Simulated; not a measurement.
**SrAl2Ga2(001) (I4/mmm bulk, slab 10 Å thick): relaxation and tunnelling images**

The task: relax SrAl2Ga2(001) (I4/mmm bulk, slab 10 Å thick) and compute the vacuum tail of its states by energy, as an STM tip samples it.

Program: an electronic-structure code. Level of theory: DFT PBE, scalar-relativistic, plane waves, PAW. These are calculated values, not measurements.

## Step 1: The system as given

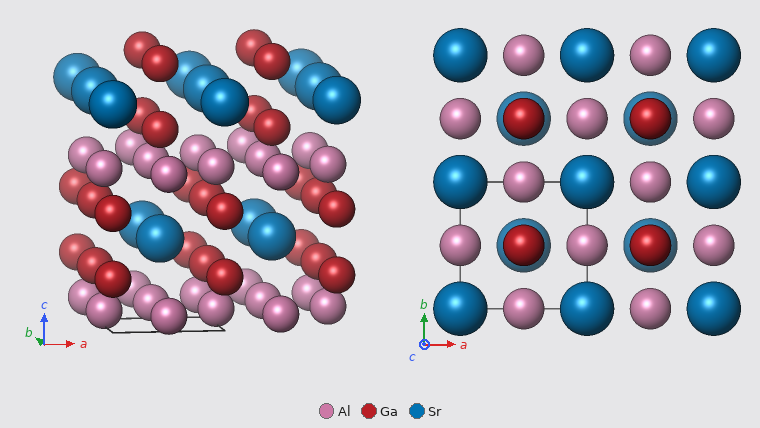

The starting structure, seen from the side (left, normal up) and from above (right) (aluminium pink, gallium red, strontium blue; 2×2 surface cells, with atoms on the cell's edges repeated; the outline under the slab is one cell, and the vacuum is left out).

Coordinates:

```xyz
10
Lattice="4.3597 0.0000 0.0000 0.0000 4.3597 0.0000 0.0000 0.0000 27.5298" Properties=species:S:1:pos:R:3 pbc="T T T"
Al    2.1798    0.0000    9.0000
Al    0.0000    2.1798    9.0000
Ga    0.0000    0.0000   10.4760
Sr    2.1798    2.1798   11.7514
Ga    0.0000    0.0000   13.0269
Al    0.0000    2.1798   14.5029
Al    2.1798    0.0000   14.5029
Ga    2.1798    2.1798   15.9789
Sr    0.0000    0.0000   17.2543
Ga    2.1798    2.1798   18.5298
```

Slab cut from the bulk at the bulk's listed lattice constants, lower half held.

## Step 2: Relaxing the atoms

input.yaml reads:

```yaml
crystal:
  lattice:
    - [4.35968266, 0.0, 0.0]
    - [0.0, 4.35968266, 0.0]
    - [0.0, 0.0, 27.5297778608]
  atoms:
    - { symbol: Al, position: [0.5, 0.0, 0.3269187294] }
    - { symbol: Al, position: [0.0, 0.5, 0.3269187294] }
    - { symbol: Ga, position: [0.0, 0.0, 0.3805340196] }
    - { symbol: Sr, position: [0.5, 0.5, 0.4268631898] }
    - { symbol: Ga, position: [0.0, 0.0, 0.4731923499] }
    - { symbol: Al, position: [0.0, 0.5, 0.5268076501] }
    - { symbol: Al, position: [0.5, 0.0, 0.5268076501] }
    - { symbol: Ga, position: [0.5, 0.5, 0.5804229403] }
    - { symbol: Sr, position: [0.0, 0.0, 0.6267521104] }
    - { symbol: Ga, position: [0.5, 0.5, 0.6730812706] }
basis:
  ecutwfc: 420.0
  fft_grid_basis: typed
kpoints:
  mp_grid: { grid: [6, 6, 1] }
hamiltonian:
  xc: pbe
  pseudopotentials: { kind: paw }
scf:
  occupations: { method: gaussian, width: 0.1 }
output:
  forces: true
  eigenvalues: true
efield:
  axis: 3
  dipole_correction: true
  ramp_width: 0.04
relax:
  adjacent_minimum: "off"
  f_tol: 0.04
  max_steps: 40
  constraints: [{ sites: [0, 1, 2, 3, 4] }]
```

Launch:

```sh
> dft run input.yaml --threads 1 --pin off --max-ram 2211MiB --backend cpu --events-out ev --progress --plain --runs-dir out
```

The program printed:

```text
Warning: RAYON_NUM_THREADS=1 ignored (pool sized by the plan → 1); use --threads N
Engine: dft, aarch64-unknown-linux-gnu
Pseudopotentials: kind: paw
Pseudopotential: Al, paw, valence charge 3, recommended cutoff 420 eV (normal), Al.paw
Pseudopotential: Ga, paw, valence charge 13, recommended cutoff 420 eV (normal), Ga.paw
Pseudopotential: Sr, paw, valence charge 10, recommended cutoff 420 eV (normal), Sr.paw
Functional definition: PBE
  parameter kappa = 0.804
  parameter beta = 0.06672455060314922
  exchange = pbe_x(kappa = kappa, mu = beta*pi^2/3)
  correlation = pbe_c(beta = beta)
Crystal: 10 atoms, lattice volume = 523.254 Å³
Basis set: ecut = 420 eV, 10221 PW (Γ), exchange–correlation on 60×60×384 points (8 copies of the dense FFT grid, shifted against one another)
Bands: 52, of which v1, the nominal top of the filled ones, is band 42 counted from 1 (41 counted from 0)
Symmetry: 8 space group operations
Space group: P4mm (ITA 99), of the structure as read, at distance tolerance 8.1e-5 Å
k-points: 10 of 36
Non-local potential: Al, projectors of the file, l = 0: 2, l = 1: 2, l = 2: 1
Non-local potential: Ga, projectors of the file, l = 0: 2, l = 1: 2, l = 2: 3, l = 3: 1
Non-local potential: Sr, projectors of the file, l = 0: 3, l = 1: 2, l = 2: 2
PAW form: soft (Blöchl's): semilocal exchange-correlation on the pseudo side does not see the compensation charge
PAW one-centre angular grid: Al, 110 points (default); XC on 64 Gauss nodes
PAW one-centre angular grid: Ga, 590 points (default); XC on 64 Gauss nodes
PAW one-centre angular grid: Sr, 110 points (default); XC on 64 Gauss nodes
Initial density: superposition of atomic densities (neutral atoms: chi_scale 0, normalization atom), corrected by the library's trained network
Initial wavefunctions: pseudopotential atomic-orbital guess
Functional: x = pbe(κ = 0.804, μ = 0.2195149727645171), c = pbe(β = 0.06672455060314922)
SCF iter   1: F=—  HF=-24371.058072 eV  |F-HF|=—  |Δ(HF+E_count)|=         —  Δρ=2.53e-3  dr2=1.44e0  ethr=1.77e-3  p=-0.004 e·Å  D=-1.52e-3 V/Å  ΔV_dip=0.04 eV  dr2_dipole=7.64e-1  V_vac-E_F(+/−)=4.38/4.34 eV  ⟨swp⟩=12.7  Hψ=3076  notcnv=0
efield: sawtooth ramp at fractional position 0.9800 (placed from the atoms, in the widest stretch of the axis that holds none; the zero of the levels goes with the place), width 0.0400; the density the first Hamiltonian is built on has a dipole p = -0.004 e·Å; the dipole correction subtracts the counter field D = -1.52e-3 V/Å, which shifts the + side's vacuum level by +0.04 eV against the − side's; the planar-averaged density in the ramp window peaks in size at 1.1e-5 e/Å³
preconditioner: auto → LDOS  [metal: Δε(μ)=0.056 eV  Ē_g=13.192 eV  σ=0.100 eV  W_gap=0.29  n_scr=68 (ndim 8)  ℏωp=14.5 eV  f_vac=0.519  D(μ)=6.49/eV (n_scr^D=24)  β→1.0]
SCF iter   2: F=—  HF=-24371.027099 eV  |F-HF|=—  |Δ(HF+E_count)|=   3.10e-2  Δρ=7.95e-4  dr2=3.72e-2  ethr=1.71e-3  p=0.008 e·Å  D=2.78e-3 V/Å  ΔV_dip=-0.08 eV  dr2_dipole=1.23e-2  V_vac-E_F(+/−)=4.49/4.56 eV  ⟨swp⟩=1.0  Hψ=600  notcnv=0  defer=2
SCF iter   3: F=—  HF=-24371.026855 eV  |F-HF|=—  |Δ(HF+E_count)|=   2.44e-4  Δρ=4.30e-4  dr2=3.04e-3  ethr=4.43e-5  p=0.007 e·Å  D=2.55e-3 V/Å  ΔV_dip=-0.07 eV  dr2_dipole=9.92e-5  V_vac-E_F(+/−)=4.49/4.56 eV  ⟨swp⟩=2.0  Hψ=568  notcnv=0  defer=15
SCF iter   4: F=—  HF=-24371.026637 eV  |F-HF|=—  |Δ(HF+E_count)|=   2.19e-4  Δρ=2.20e-4  dr2=5.64e-4  ethr=3.62e-6  p=0.006 e·Å  D=2.21e-3 V/Å  ΔV_dip=-0.06 eV  dr2_dipole=3.78e-7  V_vac-E_F(+/−)=4.50/4.56 eV  ⟨swp⟩=2.0  Hψ=846  notcnv=0  defer=15
SCF iter   5: F=—  HF=-24371.026532 eV  |F-HF|=—  |Δ(HF+E_count)|=   1.04e-4  Δρ=1.08e-4  dr2=1.71e-4  ethr=6.71e-7  p=0.006 e·Å  D=2.03e-3 V/Å  ΔV_dip=-0.06 eV  dr2_dipole=4.77e-6  V_vac-E_F(+/−)=4.50/4.56 eV  ⟨swp⟩=2.0  Hψ=879  notcnv=0  defer=15
SCF iter   6: F=-24371.026501 eV  HF=-24371.026509 eV  |F-HF|=8.13e-6  |Δ(HF+E_count)|=   2.27e-5  Δρ=2.68e-5  dr2=1.53e-5  ethr=4.76e-8  p=0.005 e·Å  D=1.89e-3 V/Å  ΔV_dip=-0.05 eV  dr2_dipole=1.38e-6  V_vac-E_F(+/−)=4.51/4.56 eV  ⟨swp⟩=15.4  Hψ=3210  notcnv=0
SCF 1 converged in 6 iterations: F = -24371.026501 eV  dr2 = 1.53e-5
relax step   1: F+E_penalty+E_count = -24371.02650125 eV  Δ(F+E_penalty+E_count) = +0.000e0 eV  max|allowed force component| = 5.181e-1 eV/Å  Δτ_max = 0.0000 Å  (6 SCF iters, dr2 threshold 4.00e-5 eV, accepted)
[... 12 lines left out ...]
relax step   2: F+E_penalty+E_count = -24371.10806668 eV  Δ(F+E_penalty+E_count) = -8.157e-2 eV  max|allowed force component| = 3.191e-1 eV/Å  Δτ_max = 0.1939 Å  (6 SCF iters, dr2 threshold 1.68e-5 eV, accepted)
[... 11 lines left out ...]
relax step   3: F+E_penalty+E_count = -24371.13283599 eV  Δ(F+E_penalty+E_count) = -2.477e-2 eV  max|allowed force component| = 7.273e-2 eV/Å  Δτ_max = 0.1937 Å  (7 SCF iters, dr2 threshold 6.36e-6 eV, accepted)
[... 10 lines left out ...]
relax step   4: F+E_penalty+E_count = -24371.13393060 eV  Δ(F+E_penalty+E_count) = -1.095e-3 eV  max|allowed force component| = 1.427e-2 eV/Å  Δτ_max = 0.0224 Å  (7 SCF iters, accepted)
SCF converged after 7 iterations
Free energy (F): -24371.133931 eV
Harris-Foulkes:  -24371.133931 eV  (|F-HF|=2.96e-8)
Internal energy: -24371.101984 eV  (E = F + TS)
E sigma→0 (E₀):  -24371.117957 eV
Entropy (-TS):   -0.031947 eV (-3.195 meV/atom)
Fermi energy:    0.888003 eV
Dipole field:    D = 0.006617 V/Å  (p = 0.019134 e·Å, saw-weighted, corrected)
Work function:   Φ+ = 4.3972 eV   Φ− = 4.5794 eV
Levels:          The Fermi level and band energies are counted from a zero that moves with the ramp; work functions are not
--- Per-component energies (eV) ---
  E_band       = -963.180612
  E_kinetic    = 1033.075115
  E_local      = -64134.747720  (includes V_loc(G=0)·N_el)
  E_nonlocal   = 2131.149324
  E_hartree    = 31194.341297
  E_xc         = -778.014099
  E_vxc        = -665.994564  (∫ρ·V_xc dr)
  E_paw        = -15198.622058  (= ΣΔE_a)
  E_vpaw       = -1715.106129  (= ΣTr[D̂ρ^β])
  E_aug_tail   = -0.000487  (compensation charges beyond the density's cutoff)
  E_efield     = 0.000063  (sawtooth field / dipole correction)
  E_vefield    = -0.259188  (∫n·V_field dr)
  E_ewald      = 21381.716581
  E_smearing   = -0.031947  (= −TS)
  E_closure    = -0.000000  (closes the sum)
  Σ components = -24371.133931   (vs F -24371.133931, Δ=0.00e0)
--- Forces (eV/Å), atoms counted from 1 ---
  atom   1  Al    -0.00000000     0.00000000    -0.41799119
  atom   2  Al     0.00000000     0.00000000    -0.41799119
  atom   3  Ga    -0.00000000     0.00000000     0.26443946
  atom   4  Sr    -0.00000000     0.00000000     0.33229203
  atom   5  Ga     0.00000000     0.00000000     0.24810076
  atom   6  Al    -0.00000000     0.00000000    -0.00434039
  atom   7  Al    -0.00000000     0.00000000    -0.00434039
  atom   8  Ga     0.00000000     0.00000000     0.01364548
  atom   9  Sr     0.00000000     0.00000000    -0.01426720
  atom  10  Ga    -0.00000000     0.00000000     0.00047058
  max |Σ_I F_I| component: 1.79e-5 eV/Å
--- Band table (eV; the first three rows and the last of 10) ---
  k-point 0: bands = ["-34.6462", "-34.4163", "-16.7365", "-16.6319", "-16.6319", "-16.5454", "-16.4449", "-16.4449", "-13.9573", "-13.8674", "-13.8674", "-13.8314", "-13.8029", "-13.7949", "-13.7691", "-13.7655", "-13.7589", "-13.7589", "-13.7165", "-13.6891", "-13.6856", "-13.6856", "-13.6128", "-13.5816", "-13.5565", "-13.5563", "-13.5563", "-13.5168", "-8.5988", "-7.8739", "-6.2677", "-4.8542", "-3.3303", "-1.1815", "-0.9883", "-0.9883", "-0.5048", "-0.5048", "-0.2640", "0.2635", "0.3646", "1.1110", "1.7581", "1.7581", "1.8269", "2.0687", "2.8466", "2.8466", "3.1446", "3.2414", "4.1787", "4.1787"]
[... 3 lines left out ...]
--- Relaxed structure (4 steps of the walk, 4 accepted, 0 SCFs on fresh bases) ---
  F+E_penalty+E_count = -24371.13393060 eV   max|allowed force component| = 1.427e-2 eV/Å
  atoms:
    - { symbol: Al, position: [0.49999999999999994, 0.0, 0.3269187293999999] }
    - { symbol: Al, position: [0.0, 0.49999999999999994, 0.3269187293999999] }
    - { symbol: Ga, position: [0.0, 0.0, 0.38053401959999983] }
    - { symbol: Sr, position: [0.49999999999999994, 0.49999999999999994, 0.4268631897999999] }
    - { symbol: Ga, position: [0.0, 0.0, 0.4731923498999998] }
    - { symbol: Al, position: [-7.068147274323809e-34, 0.49999999999999994, 0.529740716033718] }
    - { symbol: Al, position: [0.49999999999999994, 0.0, 0.529740716033718] }
    - { symbol: Ga, position: [0.49999999999999994, 0.49999999999999994, 0.5876309430435428] }
    - { symbol: Sr, position: [-6.626388069678571e-34, 0.0, 0.6344928385391169] }
    - { symbol: Ga, position: [0.49999999999999994, 0.49999999999999994, 0.6871080778828027] }
```

Wall time 3.5 min (1 thread of Arm Neoverse N1, shared host); peak memory 0.65 GiB.

The steps of the relaxation:

| step | energy from step 1 (eV/cell) | largest force component (eV/Å) |
| --- | --- | --- |
| 1 | 0.0000 | 0.5181 |
| 2 | -0.0816 | 0.3191 |
| 3 | -0.1063 | 0.0727 |
| 4 | -0.1074 | 0.0143 |

Step 1 is the start.

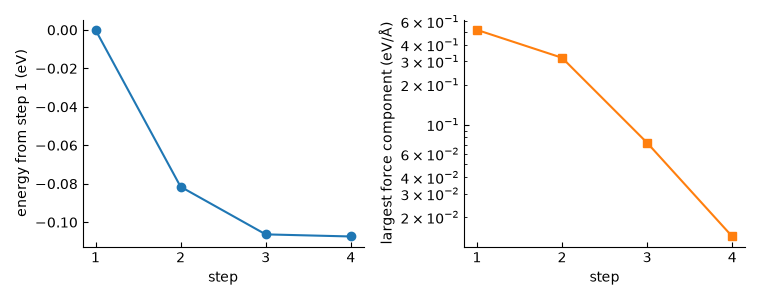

Energy and largest force along the relaxation.

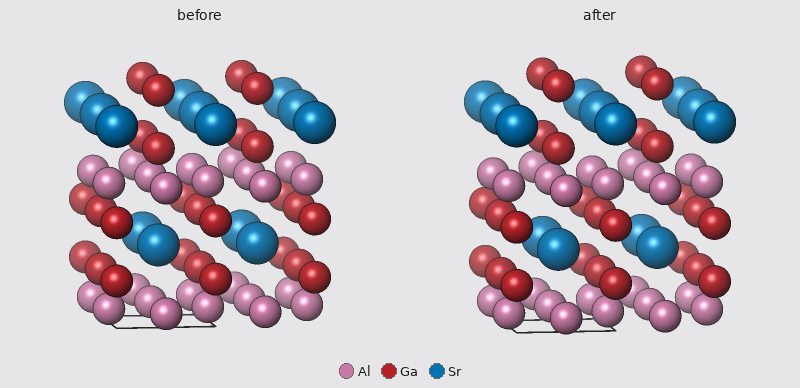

The structure before (left) and after (right) the relaxation, drawn at the same scale.

A dipole layer in the vacuum cancels the field that periodic copies would set up if the slab's two faces differ.

Atoms 1, 2, 3, 4, 5 (counted from 1; the input counts from 0) are held at their places.

From the log: work function 4.40 eV (top face), 4.58 eV (bottom face); dipole along +c 0.019 e·Å per cell.

[end of part 1 of 2]
